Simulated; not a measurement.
# C6H20Ga2N2: a spread of methods and bases

How do the results and run time of C6H20Ga2N2 respond when the settings are drawn wide?

The runs use an electronic-structure code, Gaussian basis; the settings change from run to run.

**1. The geometry**

The geometry comes from an earlier relaxation with PBE0-D4 in a triple-zeta def2 set; it is a stationary point, not always the lowest conformer.

SMILES `C[N+]1(C)[Ga@H-]([CH3])[N+](C)(C)[Ga@@H-]1[CH3]`, 30 atoms, charge 0, spin multiplicity 1.

Atoms are counted from 1 here; the program's logs count them from 0.

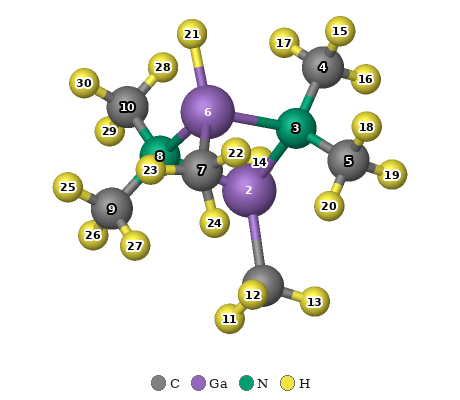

The structure; carbon grey, gallium purple, nitrogen teal, hydrogen yellow; atoms are numbered from 1 in the order of the file.

**2. SVWN5/def2-TZVPP**

This run has coordinates scaled by 1.12, a grid of angular degree 47, high accuracy.

in.yaml reads:

```yaml
crystal:
  periodic: [false, false, false]
  atoms:
    - {symbol: C, position_ang: [-2.604846, -0.782800, 1.226984]}
    - {symbol: Ga, position_ang: [-0.398581, -0.932557, 1.296808]}
    - {symbol: N, position_ang: [0.539061, 1.130178, 1.094012]}
    - {symbol: C, position_ang: [1.919800, 1.287794, 1.956879]}
    - {symbol: C, position_ang: [-0.464454, 2.374521, 1.429357]}
    - {symbol: Ga, position_ang: [0.917386, 0.780926, -1.121961]}
    - {symbol: C, position_ang: [-0.668828, 1.738565, -2.330994]}
    - {symbol: N, position_ang: [0.425692, -1.411944, -0.768726]}
    - {symbol: C, position_ang: [-0.661444, -2.046524, -1.809543]}
    - {symbol: C, position_ang: [1.757241, -2.360702, -0.716412]}
    - {symbol: H, position_ang: [-3.109694, -1.890560, 1.100659]}
    - {symbol: H, position_ang: [-2.995744, -0.086335, 0.299555]}
    - {symbol: H, position_ang: [-3.038487, -0.300216, 2.264799]}
    - {symbol: H, position_ang: [0.509488, -1.854264, 2.499150]}
    - {symbol: H, position_ang: [2.498272, 2.335551, 1.680074]}
    - {symbol: H, position_ang: [1.690915, 1.285207, 3.163799]}
    - {symbol: H, position_ang: [2.683680, 0.364502, 1.718944]}
    - {symbol: H, position_ang: [0.053809, 3.452145, 1.145884]}
    - {symbol: H, position_ang: [-0.750431, 2.405190, 2.624139]}
    - {symbol: H, position_ang: [-1.502103, 2.274596, 0.794031]}
    - {symbol: H, position_ang: [2.649326, 0.931900, -1.433962]}
    - {symbol: H, position_ang: [-0.540309, 2.955733, -2.326434]}
    - {symbol: H, position_ang: [-0.606939, 1.369354, -3.496238]}
    - {symbol: H, position_ang: [-1.791065, 1.480191, -1.916479]}
    - {symbol: H, position_ang: [-0.194819, -2.130041, -2.943349]}
    - {symbol: H, position_ang: [-0.999180, -3.176769, -1.465006]}
    - {symbol: H, position_ang: [-1.663688, -1.351539, -1.862769]}
    - {symbol: H, position_ang: [2.582830, -1.901250, 0.058117]}
    - {symbol: H, position_ang: [1.478050, -3.495844, -0.338863]}
    - {symbol: H, position_ang: [2.285072, -2.445019, -1.822453]}
basis:
  gaussian: {orbitals: def2-TZVPP, final_grid: {core_spheres: 20, valence_spheres: 16, degree: 47}}
hamiltonian: {xc: {name: SVWN5}}
accuracy: high
output: {forces: true}
```

On the command line:

```console
> dft run in.yaml --threads 11 --pin off --events-out ev --progress --plain --max-ram 110592MiB --backend cuda --devices 0, --max-vram 75GiB
```

Output, shortened:

```text
Functional definition: SVWN5
  name "SVWN5"
  cite "Dirac, Proc. Camb. Phil. Soc. 26, 376 (1930) doi:10.1017/S0305004100016108"
  cite "Slater, Phys. Rev. 81, 385 (1951) doi:10.1103/PhysRev.81.385"
  cite "Vosko, Wilk & Nusair, Can. J. Phys. 58, 1200 (1980) doi:10.1139/p80-159"
[...]
11599 factors; integrals over basis functions are off by at most 2.5e-7 eV
[...]
mean field -114032.22741313 eV, -4190.6070636128 hartree, gradient 2.5e-8 eV, S^2 0.000000; 0 other end points of the search recorded, 0 dependent functions left out
[...]
reference -114032.22741940 eV, -4190.6070638429 hartree; 66, 66 occupied and 558, 558 virtual orbitals, 11599 factors
Total energy: -114032.22741940 eV, -4190.6070638429 hartree
Atom 0 at    -2.604846    -0.782800     1.226984 Å, force    -0.888350     0.055527    -0.020569 eV/Å
Atom 1 at    -0.398581    -0.932557     1.296808 Å, force    -0.066237     0.364989    -0.494096 eV/Å
Atom 2 at     0.539061     1.130178     1.094012 Å, force     0.332517     1.064945     0.934746 eV/Å
Atom 3 at     1.919800     1.287794     1.956879 Å, force    -0.421234     0.095871    -0.161114 eV/Å
Atom 4 at    -0.464454     2.374521     1.429357 Å, force     0.383316    -0.238687     0.039370 eV/Å
Atom 5 at     0.917386     0.780926    -1.121961 Å, force    -0.499974    -0.199553     0.303274 eV/Å
Atom 6 at    -0.668828     1.738565    -2.330994 Å, force    -0.632077     0.390521    -0.490832 eV/Å
[...]
Atom 14 at     2.498272     2.335551     1.680074 Å, force    -1.455567    -2.374031     0.533517 eV/Å
Atom 15 at     1.690915     1.285207     3.163799 Å, force     0.364791    -0.005854    -2.811796 eV/Å
Atom 16 at     2.683680     0.364502     1.718944 Å, force    -1.941972     2.044308     0.390428 eV/Å
Atom 17 at     0.053809     3.452145     1.145884 Å, force    -1.055558    -2.563754     0.601984 eV/Å
Atom 18 at    -0.750431     2.405190     2.624139 Å, force     0.755518    -0.206119    -2.726966 eV/Å
Atom 19 at    -1.502103     2.274596     0.794031 Å, force     2.485969     0.006567     1.357214 eV/Å
Atom 20 at     2.649326     0.931900    -1.433962 Å, force    -1.708826    -0.186090     0.358770 eV/Å
Atom 21 at    -0.540309     2.955733    -2.326434 Å, force    -0.242045    -2.818803     0.046533 eV/Å
Atom 22 at    -0.606939     1.369354    -3.496238 Å, force    -0.090190     0.797330     2.713421 eV/Å
Atom 23 at    -1.791065     1.480191    -1.916479 Å, force     2.592735     0.544584    -0.886900 eV/Å
Atom 24 at    -0.194819    -2.130041    -2.943349 Å, force    -0.930112     0.257422     2.668061 eV/Å
Atom 25 at    -0.999180    -3.176769    -1.465006 Å, force     0.881293     2.614551    -0.661114 eV/Å
Atom 26 at    -1.663688    -1.351539    -1.862769 Å, force     2.421579    -1.438111     0.299317 eV/Å
Atom 27 at     2.582830    -1.901250     0.058117 Å, force    -2.072184    -0.872868    -1.745503 eV/Å
Atom 28 at     1.478050    -3.495844    -0.338863 Å, force     0.483110     2.657851    -0.861141 eV/Å
Atom 29 at     2.285072    -2.445019    -1.822453 Å, force    -1.336461     0.288573     2.483902 eV/Å
Dipole moment:     0.012906    -0.003763     0.004349 e Å
```

Wall time 15 s (1 × H100 with 11 threads of AMD EPYC 7R13, shared host); peak host memory 3.1 GiB.

Largest force 2.847 eV/Å, dipole 0.07 D.

**3. PBE-QIDH/aug-cc-pVTZ**

Set apart from the defaults: charge -1, multiplicity 2.

in.yaml reads:

```yaml
crystal:
  periodic: [false, false, false]
  atoms:
    - {symbol: C, position_ang: [-2.325755, -0.698929, 1.095522]}
    - {symbol: Ga, position_ang: [-0.355876, -0.832640, 1.157864]}
    - {symbol: N, position_ang: [0.481305, 1.009087, 0.976796]}
    - {symbol: C, position_ang: [1.714107, 1.149816, 1.747214]}
    - {symbol: C, position_ang: [-0.414691, 2.120108, 1.276211]}
    - {symbol: Ga, position_ang: [0.819094, 0.697255, -1.001751]}
    - {symbol: C, position_ang: [-0.597168, 1.552290, -2.081245]}
    - {symbol: N, position_ang: [0.380082, -1.260664, -0.686363]}
    - {symbol: C, position_ang: [-0.590575, -1.827253, -1.615664]}
    - {symbol: C, position_ang: [1.568966, -2.107769, -0.639653]}
    - {symbol: H, position_ang: [-2.776512, -1.688000, 0.982731]}
    - {symbol: H, position_ang: [-2.674771, -0.077085, 0.267460]}
    - {symbol: H, position_ang: [-2.712935, -0.268050, 2.022142]}
    - {symbol: H, position_ang: [0.454900, -1.655593, 2.231384]}
    - {symbol: H, position_ang: [2.230600, 2.085314, 1.500066]}
    - {symbol: H, position_ang: [1.509746, 1.147506, 2.824821]}
    - {symbol: H, position_ang: [2.396143, 0.325449, 1.534771]}
    - {symbol: H, position_ang: [0.048044, 3.082272, 1.023111]}
    - {symbol: H, position_ang: [-0.670028, 2.147491, 2.342981]}
    - {symbol: H, position_ang: [-1.341164, 2.030889, 0.708956]}
    - {symbol: H, position_ang: [2.365470, 0.832054, -1.280323]}
    - {symbol: H, position_ang: [-0.482418, 2.639047, -2.077173]}
    - {symbol: H, position_ang: [-0.541910, 1.222638, -3.121641]}
    - {symbol: H, position_ang: [-1.599165, 1.321599, -1.711142]}
    - {symbol: H, position_ang: [-0.173945, -1.901822, -2.627990]}
    - {symbol: H, position_ang: [-0.892125, -2.836401, -1.308041]}
    - {symbol: H, position_ang: [-1.485436, -1.206731, -1.663187]}
    - {symbol: H, position_ang: [2.306098, -1.697545, 0.051890]}
    - {symbol: H, position_ang: [1.319687, -3.121289, -0.302556]}
    - {symbol: H, position_ang: [2.040243, -2.183052, -1.627190]}
basis:
  gaussian: {orbitals: aug-cc-pVTZ}
total_charge: -1
magnetization: {spin_polarized: true, initial_magnetization: 1}
hamiltonian: {xc: {name: PBE-QIDH}}
```

Launched as before.

Output, shortened:

```text
Functional definition: PBE-QIDH
  name "PBE-QIDH"
  cite "Brémond, Sancho-García, Pérez-Jiménez & Adamo, J. Chem. Phys. 141, 031101 (2014) doi:10.1063/1.4890314"
  cite "Perdew, Burke & Ernzerhof, Phys. Rev. Lett. 77, 3865 (1996) doi:10.1103/PhysRevLett.77.3865"
[...]
5346 factors; integrals over basis functions are off by at most 1.1e-3 eV
[...]
a density is far from that of the atoms, so the factors are made again for it
5455 factors; integrals over basis functions are off by at most 1.1e-3 eV
[...]
mean field -114226.71423676 eV, -4197.7543225532 hartree, gradient 9.4e-6 eV, S^2 0.750019; 13 other end points of the search recorded, 0 dependent functions left out
26 core orbitals not correlated: weight in the atoms' cores, before any rotation towards them, 1.000 or more for the frozen orbitals, at most 0.000 for the correlated occupied ones
reference -114226.71424917 eV, -4197.7543230092 hartree; 41, 40 occupied and 879, 880 virtual orbitals, 5455 factors
second order -59.96078692 eV of doubles, -0.00000000 eV of singles
Total energy: -114246.70117814 eV, -4198.4888291013 hartree
```

Wall time 3.4 min (1 × H100 with 11 threads of AMD EPYC 7R13, shared host); peak host memory 16 GiB.

⟨S²⟩ 0.750.

**4. B97/ANO-RCC-VTZP**

This run has multiplicity 3, high accuracy.

in.yaml, as its differences from that of step 3:

```diff
@@ -34,5 +34,5 @@
 basis:
-  gaussian: {orbitals: aug-cc-pVTZ}
-total_charge: -1
-magnetization: {spin_polarized: true, initial_magnetization: 1}
-hamiltonian: {xc: {name: PBE-QIDH}}
+  gaussian: {orbitals: ANO-RCC-VTZP}
+magnetization: {spin_polarized: true, initial_magnetization: 2}
+hamiltonian: {xc: {name: B97}}
+accuracy: high
```

Same command.

Output, shortened:

```text
Functional definition: B97
  name "B97"
  cite "Becke, J. Chem. Phys. 107, 8554 (1997) doi:10.1063/1.475007"
[...]
      + integral(e_c_pw_opposite_spin*poly(b97_u_opposite, cos0, cos1, cos2))
11783 factors; integrals over basis functions are off by at most 4.2e-9 eV
[...]
mean field -115315.70218028 eV, -4237.7738913351 hartree, gradient 5.0e-8 eV, S^2 2.004334; 10 other end points of the search recorded, 0 dependent functions left out
reference -115315.70218872 eV, -4237.7738916453 hartree; 67, 65 occupied and 539, 541 virtual orbitals, 11783 factors
Total energy: -115315.70218872 eV, -4237.7738916453 hartree
Relativity: scalar
```

Wall time 3.8 min (1 × H100 with 11 threads of AMD EPYC 7R13, shared host); peak host memory 5 GiB.

⟨S²⟩ 2.004.

**5. B2GP-PLYP/def2-SVP**

This run has density fitting with def2-universal-jkfit, a grid of angular degree 47.

in.yaml, as its differences from that of step 4:

```diff
@@ -34,5 +34,3 @@
 basis:
-  gaussian: {orbitals: ANO-RCC-VTZP}
-magnetization: {spin_polarized: true, initial_magnetization: 2}
-hamiltonian: {xc: {name: B97}}
-accuracy: high
+  gaussian: {orbitals: def2-SVP, fitting: {mean_field: def2-universal-jkfit}, final_grid: {core_spheres: 20, valence_spheres: 16, degree: 47}}
+hamiltonian: {xc: {name: B2GP-PLYP}}
```

On the command line:

```console
> dft run in.yaml --threads 11 --pin off --events-out ev --progress --plain --max-ram 110592MiB --backend cpu
```

Output, shortened:

```text
Functional definition: B2GP-PLYP
  name "B2GP-PLYP"
  cite "Karton, Tarnopolsky, Lamère, Schatz & Martin, J. Phys. Chem. A 112, 12868 (2008) doi:10.1021/jp801805p"
  cite "Becke, Phys. Rev. A 38, 3098 (1988) doi:10.1103/PhysRevA.38.3098"
  cite "Lee, Yang & Parr, Phys. Rev. B 37, 785 (1988) doi:10.1103/PhysRevB.37.785"
[...]
1496 factors; integrals over basis functions are off by at most 3.0e-1 eV
[...]
mean field -114205.92372284 eV, -4196.9902852589 hartree, gradient 3.9e-6 eV, S^2 0.000000; 0 other end points of the search recorded, 0 dependent functions left out
26 core orbitals not correlated: weight in the atoms' cores, before any rotation towards them, 1.000 or more for the frozen orbitals, at most 0.000 for the correlated occupied ones
reference -114205.92389973 eV, -4196.9902917594 hartree; 40, 40 occupied and 210, 210 virtual orbitals, 1496 factors
second order -52.86105409 eV of doubles, -0.00000000 eV of singles
Total energy: -114224.95387920 eV, -4197.6896306060 hartree
```

Run time: 8.1 s. Hardware: 11 threads of AMD EPYC 7R13, shared host.

(Continued in part 2 of 2.)
